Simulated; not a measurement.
# YN (Fm-3m): converging a phonon calculation, part 2 of 4

Wanted: convergence of the phonons of YN (Fm-3m) against cost.

DFT PBEsol, scalar-relativistic, plane waves, PAW.

So far, highest frequency on the path or at a solved wavevector (cm⁻¹): step 3 (the dispersion) 564; step 4 (q mesh 2×2×2) 557. The relaxed cell has a = 4.856 Å (conventional setting).

## 6. Another q mesh, q mesh 6×6×6

The q mesh is changed to 6×6×6, to see how far the force constants must reach.

Contents of input.yaml:

```yaml
crystal:
  lattice:
    - [0.0, 2.4281564098, 2.4281564098]
    - [2.4281564098, 0.0, 2.4281564098]
    - [2.4281564098, 2.4281564098, 0.0]
  atoms:
    - { symbol: "Y", position: [0.0, 0.0, 0.0] }
    - { symbol: "N", position: [0.5, 0.5, 0.5] }
kpoints:
  mp_grid: { grid: [12, 12, 12] }
hamiltonian:
  xc: pbesol
scf:
  occupations: { method: gaussian, width: 0.01 }
output:
  eigenvalues: true
phonons:
  method: dfpt
  qmesh: [6, 6, 6]
  temperatures: { t_max: 1000, t_step: 50 }
  qpath:
    path:
      - [[0.0, 0.0, 0.0], [0.5, 0.0, 0.5], [0.625, 0.25, 0.625]]
      - [[0.375, 0.375, 0.75], [0.0, 0.0, 0.0], [0.5, 0.5, 0.5], [0.5, 0.25, 0.75], [0.5, 0.0, 0.5]]
    npoints: 10
```

Launch:

```console
$ dft run input.yaml --threads 4 --pin off --max-ram 7168MiB --backend cpu --events-out ev --progress --plain --runs-dir out
```

Numbers of over 12 decimals in the logs are rounded to 6 here.

The log of the run:

```text
[...]
Crystal: 2 atoms, lattice volume = 28.633 Å³
Basis set: ecut = 420 eV, 537 PW (Γ), exchange–correlation on 48×48×48 points (8 copies of the dense FFT grid, shifted against one another)
Bands: 12, of which v1, the nominal top of the filled ones, is band 8 counted from 1 (7 counted from 0)
Symmetry: 48 space group operations
k-points: 72 of 1728
[...]
optical modes at Γ + LO–TO along q̂ = [0.0000, 1.0000, 0.0000]:
      ω (cm⁻¹)  modes    IR ((D/Å)²/amu)
        168.16      2            86.3844
        491.33      1            43.1922
  optical modes at Γ + LO–TO along q̂ = [0.0000, 0.0000, 1.0000]:
      ω (cm⁻¹)  modes    IR ((D/Å)²/amu)
        168.16      2            86.3844
        491.33      1            43.1922
--- Phonons (arbitrary-q DFPT): 16 irreducible q on the 6×6×6 mesh ---
[...]
interpolated dispersion: 63 rows × 6 modes
[...]
[key lines of the parts left out:]
SCF converged after 7 iterations
Free energy (F): -4177.241606 eV
Fermi energy:    12.139419 eV
```

Run time: 5.6 min. Hardware: 4 threads of Arm Neoverse V1, shared host; peak memory 1.7 GiB.

Frequencies (cm⁻¹) solved at each irreducible wavevector; negative means imaginary. Frequencies by wavevector, by row:

```
q in reciprocal lattice units  star  mode 1  mode 2  mode 3  mode 4  mode 5  mode 6
                        0 0 0     1       0       0       0   168.2   168.2   168.2
                   0 0 0.1667     8    79.2    79.2   144.8   269.2   269.2   540.7
                   0 0 0.3333     8   125.9   125.9   259.9     353     353     558
                     0 0 -0.5     4   141.3   141.3   307.2   381.2   381.2   557.1
              0 0.1667 0.1667     6    91.7    91.7   151.3   245.8   245.8   535.9
              0 0.1667 0.3333    24   131.5   134.2   224.6   306.6   346.2   534.7
                0 0.1667 -0.5    24   149.6   164.2   279.2     364   392.6   527.8
             0 0.1667 -0.3333    24   139.8   165.3   269.5   366.1   381.1   537.9
             0 0.1667 -0.1667    12   109.9   128.1   208.4   307.4   347.1   546.9
              0 0.3333 0.3333     6   149.5   149.5   219.7   279.5   279.5   496.4
                0 0.3333 -0.5    24   163.3     190     235   319.6   377.1   458.8
             0 0.3333 -0.3333    12   158.2   210.9   246.8   366.1   402.5   483.8
                  0 -0.5 -0.5     3   148.9   148.9   233.6   253.9   253.9   442.2
           0.1667 0.3333 -0.5    24   156.3   175.6   243.7     350     376   505.4
        0.1667 0.3333 -0.3333    24   171.8   195.1   250.1   377.9   394.4     483
          0.1667 -0.5 -0.3333    12   192.5   200.1   223.3   362.4   409.3   421.4
```

The mean frequency is 293.2 cm⁻¹, +1.0 cm⁻¹ against the base run.

## 7. Comparing the runs

Times are for 4 threads of Arm Neoverse V1, shared host. The runs compared:

```
no.  q mesh    k-mesh  mean frequency (cm⁻¹)  zero-point energy per atom (meV)  lowest frequency on the path (cm⁻¹)     time  memory (GiB)
  1   2×2×2  12×12×12                  281.2                             52.29                                    0     29 s          0.81
  2   3×3×3  12×12×12                  290.9                             54.09                                    0     59 s           1.1
  3   6×6×6  12×12×12                  293.2                             54.52                                    0  5.6 min           1.7
```

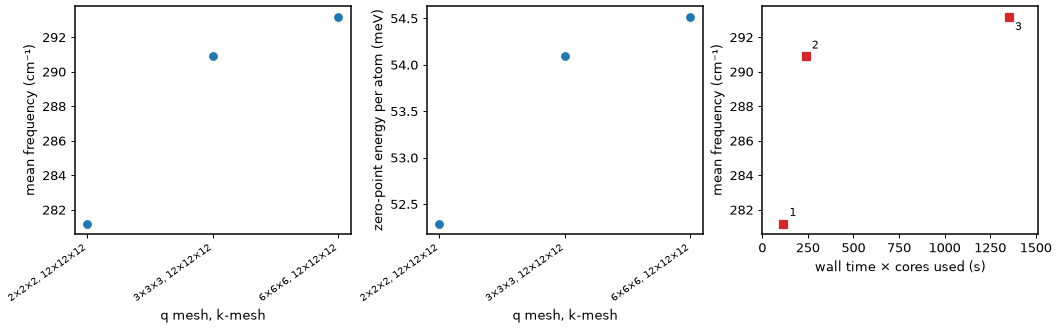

The series as plots; the last panel sets the first result against cost, with the runs numbered as in the table.

The phonon density of states has structure finer than the step of the table below, so its rows give means over 25 cm⁻¹, whole bins alone (the curve runs from 2.5 to 558 cm⁻¹). Peaks (cm⁻¹: height): 2×2×2, 12×12×12 152.5: 0.0482, 232.5: 0.031, 322.5: 0.0214, 507.5: 0.0161; 3×3×3, 12×12×12 162.5: 0.0398, 227.5: 0.0239, 377.5: 0.0282, 397.5: 0.0250, 532.5: 0.0165; 6×6×6, 12×12×12 162.5: 0.0328, 232.5: 0.0260, 377.5: 0.0322, 542.5: 0.0158.

The runs together. The phonon density of states by wavenumber; means over each step; values in 1/cm⁻¹/cell:

```
wavenumber (cm⁻¹)  2×2×2, 12×12×12  3×3×3, 12×12×12  6×6×6, 12×12×12
               25           8.5e-5           2.4e-4           1.3e-4
               50           4.9e-4          0.00104           6.9e-4
               75          0.00168          0.00257          0.00211
              100          0.00490          0.00526          0.00501
              125           0.0136           0.0109           0.0120
              150           0.0347           0.0291           0.0289
              175           0.0175           0.0237           0.0229
              200           0.0125           0.0131           0.0132
              225           0.0159           0.0139           0.0136
              250           0.0157           0.0156           0.0158
              275           0.0141           0.0117           0.0110
              300           0.0153           0.0109          0.00906
              325           0.0199           0.0108          0.00994
              350           0.0137           0.0143           0.0150
              375           0.0123           0.0223           0.0274
              400          0.00780           0.0146           0.0128
              425          0.00386          0.00329          0.00191
              450          0.00766          0.00394          0.00474
              475          0.00688          0.00449          0.00553
              500           0.0121          0.00626          0.00724
              525          0.00772           0.0121           0.0108
```

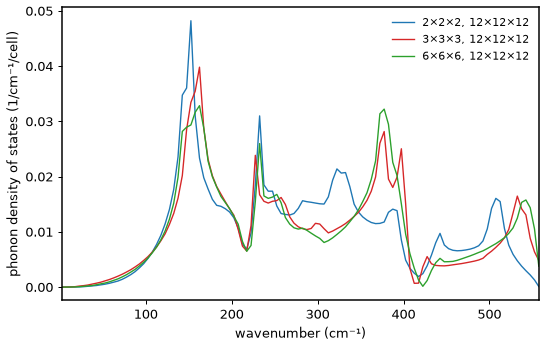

Phonon density of states against wavenumber.

The runs together, line C_V. The C_V by temperature; values in J/mol-atom/K:

```
temperature (K)  2×2×2, 12×12×12  3×3×3, 12×12×12  6×6×6, 12×12×12
              0                0                0                0
             50             2.57             2.55             2.48
            100             9.31             9.01             8.89
            150             14.4             14.0             13.9
            200             17.7             17.4             17.3
            250             19.8             19.5             19.4
            300             21.1             20.9             20.8
            350             22.0             21.8             21.8
            400             22.6             22.5             22.5
            450             23.1             23.0             22.9
            500             23.4             23.3             23.3
            550             23.7             23.6             23.6
            600             23.9             23.8             23.8
            650             24.0             23.9             23.9
            700             24.1             24.1             24.1
            750             24.2             24.2             24.2
            800             24.3             24.3             24.3
            850             24.4             24.4             24.3
            900             24.5             24.4             24.4
            950             24.5             24.5             24.5
           1000             24.5             24.5             24.5
```

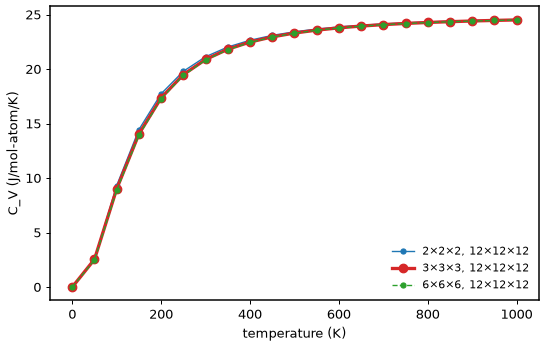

C_V, plotted against temperature.

## 8. Another k mesh, k-mesh 4×4×4, q mesh 2×2×2

The k mesh is changed to 4×4×4 on a small fixed q mesh, to find the coarsest that serves.

Edit input.yaml of step 6 so:

```diff
@@ -9,3 +9,3 @@
 kpoints:
-  mp_grid: { grid: [12, 12, 12] }
+  mp_grid: { grid: [4, 4, 4] }
 hamiltonian:
@@ -18,3 +18,3 @@
   method: dfpt
-  qmesh: [6, 6, 6]
+  qmesh: [2, 2, 2]
   temperatures: { t_max: 1000, t_step: 50 }
```

The log of the run:

```text
[...]
Crystal: 2 atoms, lattice volume = 28.633 Å³
Basis set: ecut = 420 eV, 537 PW (Γ), exchange–correlation on 48×48×48 points (8 copies of the dense FFT grid, shifted against one another)
Bands: 12, of which v1, the nominal top of the filled ones, is band 8 counted from 1 (7 counted from 0)
Symmetry: 48 space group operations
k-points: 8 of 64
[...]
SCF iter   1: F=—  HF=-4177.191252 eV  |F-HF|=—  |Δ(HF+E_count)|=         —  Δρ=1.71e-2  dr2=1.04e-1  ethr=1.77e-3  ⟨swp⟩=5.8  Hψ=517  notcnv=0
[...]
SCF iter  11: F=-4177.174901 eV  HF=-4177.174901 eV  |F-HF|=0.00e0  |Δ(HF+E_count)|=  1.55e-11  Δρ=8.63e-8  dr2=2.14e-12  ethr=1.00e-12  ⟨swp⟩=4.4  Hψ=412  notcnv=0
SCF 1 converged in 11 iterations: F = -4177.174901 eV  dr2 = 2.14e-12
[...]
SCF iter   8: F=-4177.174901 eV  HF=-4177.174901 eV  |F-HF|=1.82e-12  |Δ(HF+E_count)|=  9.09e-13  Δρ=4.78e-9  dr2=7.16e-15  ethr=1.00e-12  ⟨swp⟩=1.0  Hψ=224  notcnv=0
SCF 2 converged in 8 iterations: F = -4177.174901 eV  dr2 = 7.16e-15
k-points: 13 of 64 (irreducible under 8 space group operations, time reversal used)
[...]
SCF iter   6: F=-4177.174673 eV  HF=-4177.174673 eV  |F-HF|=1.27e-11  |Δ(HF+E_count)|=  2.73e-12  Δρ=4.08e-7  dr2=3.16e-11  ethr=1.00e-12  ⟨swp⟩=2.7  Hψ=390  notcnv=0
SCF 3 converged in 6 iterations: F = -4177.174673 eV  dr2 = 3.16e-11
[...]
SCF converged after 11 iterations
Free energy (F): -4177.174901 eV
[...]
Internal energy: -4177.174607 eV  (E = F + TS)
E sigma→0 (E₀):  -4177.174754 eV
Entropy (-TS):   -0.000294 eV (-0.147 meV/atom)
Fermi energy:    12.165909 eV
[...]
--- Band table (eV; the first three rows and the last of 8) ---
  k-point 0: bands = [... 4 lower, -0.7391, 12.1583, 12.1583, 12.1583, 15.2233, 15.2233, 15.2233, 16.3933]
  k-point 1: bands = [... 4 lower, 0.2076, 9.6509, 10.7255, 10.7255, 15.7733, 16.6104, 16.6104, 18.8034]
  k-point 2: bands = [... 4 lower, 1.1403, 7.9483, 9.8167, 9.8167, 17.9093, 18.5940, 18.5940, 18.8547]
  k-point 7: bands = [... 4 lower, 0.2191, 9.9329, 10.5867, 10.5867, 16.1320, 16.1320, 19.6191, 20.2162]
[...]
ASR residual: 1.005e-4 → 0.000e0 eV/Å²; symmetrization residual: 5.853e-8 eV/Å²
  ASR residual per site (eV/Å²): 1.89e-5 1.00e-4
  Γ frequencies (cm⁻¹): -374.81 -374.81 -374.81 0.00 0.00 0.00
--- Phonons (arbitrary-q DFPT): 3 irreducible q on the 2×2×2 mesh ---
[...]
interpolated dispersion: 62 rows × 6 modes
[...]
zero-point energy: 0.063669 eV/cell   skipped modes (ω ≤ 0): 915, of them read as no rigid motion or as one in doubt: 912 (2.855e0 modes/cell left out, lowest -1373.31 cm⁻¹)   left out of the sums: 4.76e-1 of the cell's modes: C_V's classical limit lies that fraction below 3 k_B per atom; for a crystal, a wire or a layer, F and S can be off by more, and a phonons.interpolated_qmesh denser along its periods is the remedy for the sampling
```

The job ended after 2.8 s (4 threads; peak memory 0.36 GiB).

The run finished; it serves as a test, and its numbers are not taken as the result.

## 9. Another k mesh, k-mesh 6×6×6, q mesh 2×2×2

The k mesh is changed to 6×6×6 on a small fixed q mesh, to find the coarsest that serves.

Edit input.yaml of step 8 so:

```diff
@@ -9,3 +9,3 @@
 kpoints:
-  mp_grid: { grid: [4, 4, 4] }
+  mp_grid: { grid: [6, 6, 6] }
 hamiltonian:
```

The log of the run:

```text
[...]
Crystal: 2 atoms, lattice volume = 28.633 Å³
Basis set: ecut = 420 eV, 537 PW (Γ), exchange–correlation on 48×48×48 points (8 copies of the dense FFT grid, shifted against one another)
Bands: 12, of which v1, the nominal top of the filled ones, is band 8 counted from 1 (7 counted from 0)
Symmetry: 48 space group operations
k-points: 16 of 216
[...]
SCF iter   1: F=—  HF=-4177.245043 eV  |F-HF|=—  |Δ(HF+E_count)|=         —  Δρ=1.51e-2  dr2=7.71e-2  ethr=1.77e-3  ⟨swp⟩=6.0  Hψ=1035  notcnv=0
[...]
SCF iter   7: F=-4177.230664 eV  HF=-4177.230664 eV  |F-HF|=0.00e0  |Δ(HF+E_count)|=  1.82e-12  Δρ=8.75e-8  dr2=2.61e-12  ethr=1.00e-12  ⟨swp⟩=5.2  Hψ=709  notcnv=0
SCF 1 converged in 7 iterations: F = -4177.230664 eV  dr2 = 2.61e-12
[...]
SCF iter   8: F=-4177.230664 eV  HF=-4177.230664 eV  |F-HF|=9.09e-13  |Δ(HF+E_count)|=  9.09e-13  Δρ=3.45e-9  dr2=3.56e-15  ethr=1.00e-12  ⟨swp⟩=1.0  Hψ=448  notcnv=0
SCF 2 converged in 8 iterations: F = -4177.230664 eV  dr2 = 3.56e-15
k-points: 30 of 216 (irreducible under 8 space group operations, time reversal used)
[...]
SCF iter   3: F=-4177.230664 eV  HF=-4177.230664 eV  |F-HF|=2.73e-12  |Δ(HF+E_count)|=  9.09e-12  Δρ=1.31e-7  dr2=4.46e-12  ethr=1.00e-12  ⟨swp⟩=1.0  Hψ=840  notcnv=0
SCF 3 converged in 3 iterations: F = -4177.230664 eV  dr2 = 4.46e-12
[...]
Bands: 9, of which v1, the nominal top of the filled ones, is band 8 counted from 1 (7 counted from 0)
k-points: 60
[...]
Eigensolver: Dense (60 Hₖ)
SCF iter   1: F=—  HF=-4177.242712 eV  |F-HF|=—  |Δ(HF+E_count)|=         —  Δρ=1.32e-3  dr2=7.16e-4  ethr=1.00e-1
[...]
SCF iter   4: F=-4177.242568 eV  HF=-4177.242568 eV  |F-HF|=8.21e-9  |Δ(HF+E_count)|=   6.01e-7  Δρ=8.62e-6  dr2=8.95e-9  ethr=4.16e-8
SCF 1 converged in 4 iterations: F = -4177.242568 eV  dr2 = 8.95e-9
[...]
SCF converged after 7 iterations
Free energy (F): -4177.230664 eV
[...]
Internal energy: -4177.230664 eV  (E = F + TS)
E sigma→0 (E₀):  -4177.230664 eV
Entropy (-TS):   -0.000000 eV (-0.000 meV/atom)
Fermi energy:    12.148268 eV
[...]
--- Band table (eV; the first three rows and the last of 16) ---
  k-point 0: bands = [... 4 lower, -0.7727, 12.1205, 12.1205, 12.1205, 15.2275, 15.2275, 15.2275, 16.3797]
  k-point 1: bands = [... 4 lower, -0.2909, 10.6700, 11.2976, 11.2976, 15.4317, 15.8922, 15.8922, 17.7577]
  k-point 2: bands = [... 4 lower, 0.6338, 8.7431, 10.2094, 10.2094, 16.3847, 17.4723, 17.4723, 19.4328]
  k-point 15: bands = [... 4 lower, 0.0405, 10.3138, 10.5556, 10.7431, 14.4848, 17.8436, 19.5462, 20.2214]
[...]
ASR residual: 5.401e-5 → 0.000e0 eV/Å²; symmetrization residual: 2.145e-7 eV/Å²
  ASR residual per site (eV/Å²): 2.25e-5 5.40e-5
  Γ frequencies (cm⁻¹): -140.28 -140.28 -140.28 0.00 0.00 0.00
[...]
ε∞ (high-frequency dielectric tensor):
       15.039593    -0.000000     0.000000
       -0.000000    15.039593     0.000000
        0.000000     0.000000    15.039593
[...]
Born effective charges Z* (e; rows j = field, columns β = displacement):
    site 0:
         4.75464    0.00000   -0.00000
        -0.00000    4.75464    0.00000
         0.00000    0.00000    4.75464
    site 1:
        -4.75464   -0.00000    0.00000
         0.00000   -4.75464   -0.00000
        -0.00000   -0.00000   -4.75464
  Z* charge neutrality: 5.307e-4 e pre-enforcement
[...]
optical modes at Γ without the LO–TO term, one row a degenerate level:
      ω (cm⁻¹)  modes    IR ((D/Å)²/amu)
       -140.28      3           129.3041
  optical modes at Γ + LO–TO along q̂ = [1.0000, 0.0000, 0.0000]:
      ω (cm⁻¹)  modes    IR ((D/Å)²/amu)
       -140.28      2            86.2027
        440.23      1            43.1014
  optical modes at Γ + LO–TO along q̂ = [0.0000, 1.0000, 0.0000]:
      ω (cm⁻¹)  modes    IR ((D/Å)²/amu)
       -140.28      2            86.2027
        440.23      1            43.1014
  optical modes at Γ + LO–TO along q̂ = [0.0000, 0.0000, 1.0000]:
      ω (cm⁻¹)  modes    IR ((D/Å)²/amu)
       -140.28      2            86.2027
        440.23      1            43.1014
--- Phonons (arbitrary-q DFPT): 3 irreducible q on the 2×2×2 mesh ---
[...]
interpolated dispersion: 63 rows × 6 modes
[...]
```

Elapsed: 8.1 s, on 4 threads; peak memory 0.44 GiB.

The run finished; it serves as a test, and its numbers are not taken as the result.

## 10. Another k mesh, k-mesh 8×8×8, q mesh 2×2×2

The k mesh is changed to 8×8×8 on a small fixed q mesh, to find the coarsest that serves.

Edit input.yaml of step 9 so:

```diff
@@ -9,3 +9,3 @@
 kpoints:
-  mp_grid: { grid: [6, 6, 6] }
+  mp_grid: { grid: [8, 8, 8] }
 hamiltonian:
```

The log of the run:

```text
[...]
Crystal: 2 atoms, lattice volume = 28.633 Å³
Basis set: ecut = 420 eV, 537 PW (Γ), exchange–correlation on 48×48×48 points (8 copies of the dense FFT grid, shifted against one another)
Bands: 12, of which v1, the nominal top of the filled ones, is band 8 counted from 1 (7 counted from 0)
Symmetry: 48 space group operations
k-points: 29 of 512
[...]
optical modes at Γ + LO–TO along q̂ = [0.0000, 1.0000, 0.0000]:
      ω (cm⁻¹)  modes    IR ((D/Å)²/amu)
        115.20      2            86.3505
        475.99      1            43.1752
  optical modes at Γ + LO–TO along q̂ = [0.0000, 0.0000, 1.0000]:
      ω (cm⁻¹)  modes    IR ((D/Å)²/amu)
        115.20      2            86.3505
        475.99      1            43.1752
--- Phonons (arbitrary-q DFPT): 3 irreducible q on the 2×2×2 mesh ---
[...]
interpolated dispersion: 63 rows × 6 modes
[...]
[key lines of the parts left out:]
SCF converged after 8 iterations
Free energy (F): -4177.239114 eV
Fermi energy:    12.142178 eV
```

Elapsed: 12 s, on 4 threads; peak memory 0.52 GiB.

Frequencies (cm⁻¹) solved at each irreducible wavevector; negative means imaginary. Frequencies by wavevector, by row:

```
q in reciprocal lattice units  star  mode 1  mode 2  mode 3  mode 4  mode 5  mode 6
                        0 0 0     1       0       0       0   115.2   115.2   115.2
                     0 0 -0.5     4   140.9   140.9   307.6   380.4   380.4   557.6
                  0 -0.5 -0.5     3  -145.9  -145.9   205.8   205.8   233.3   440.5
```

The highest optical mode at the zone centre (no LO-TO term) is 115.2 cm⁻¹, -53.0 cm⁻¹ against the base run.

## 11. Another k mesh, q mesh 2×2×2

The k mesh is changed to 12×12×12 on a small fixed q mesh, to find the coarsest that serves.

Edit input.yaml of step 10 so:

```diff
@@ -9,3 +9,3 @@
 kpoints:
-  mp_grid: { grid: [8, 8, 8] }
+  mp_grid: { grid: [12, 12, 12] }
 hamiltonian:
```

The log of the run:

```text
[...]
Crystal: 2 atoms, lattice volume = 28.633 Å³
Basis set: ecut = 420 eV, 537 PW (Γ), exchange–correlation on 48×48×48 points (8 copies of the dense FFT grid, shifted against one another)
Bands: 12, of which v1, the nominal top of the filled ones, is band 8 counted from 1 (7 counted from 0)
Symmetry: 48 space group operations
k-points: 72 of 1728
[...]
optical modes at Γ + LO–TO along q̂ = [0.0000, 1.0000, 0.0000]:
      ω (cm⁻¹)  modes    IR ((D/Å)²/amu)
        168.16      2            86.3844
        491.33      1            43.1922
  optical modes at Γ + LO–TO along q̂ = [0.0000, 0.0000, 1.0000]:
      ω (cm⁻¹)  modes    IR ((D/Å)²/amu)
        168.16      2            86.3844
        491.33      1            43.1922
--- Phonons (arbitrary-q DFPT): 3 irreducible q on the 2×2×2 mesh ---
[...]
interpolated dispersion: 63 rows × 6 modes
[...]
[key lines of the parts left out:]
SCF converged after 7 iterations
Free energy (F): -4177.241606 eV
Fermi energy:    12.139419 eV
```

Run time: 29 s. Hardware: 4 threads; peak memory 0.81 GiB.

Frequencies (cm⁻¹) solved at each irreducible wavevector; negative means imaginary. Frequencies by wavevector, by row:

```
q in reciprocal lattice units  star  mode 1  mode 2  mode 3  mode 4  mode 5  mode 6
                        0 0 0     1       0       0       0   168.2   168.2   168.2
                     0 0 -0.5     4   141.3   141.3   307.2   381.2   381.2   557.1
                  0 -0.5 -0.5     3   148.9   148.9   233.6   253.9   253.9   442.2
```

The highest optical mode at the zone centre (no LO-TO term) is 168.2 cm⁻¹, +0.0 cm⁻¹ against the base run.

[end of part 2 of 4]

[Logs are printed without paths, hosts, clocks, repeated set-up lines and the standing remarks that a program may print on its own settings, such as how far it seeks lower states.]

[Hosts, paths, dates, database ids (printed as entryN), source tags and the programs' standing remarks are cut or masked in the printed files.]
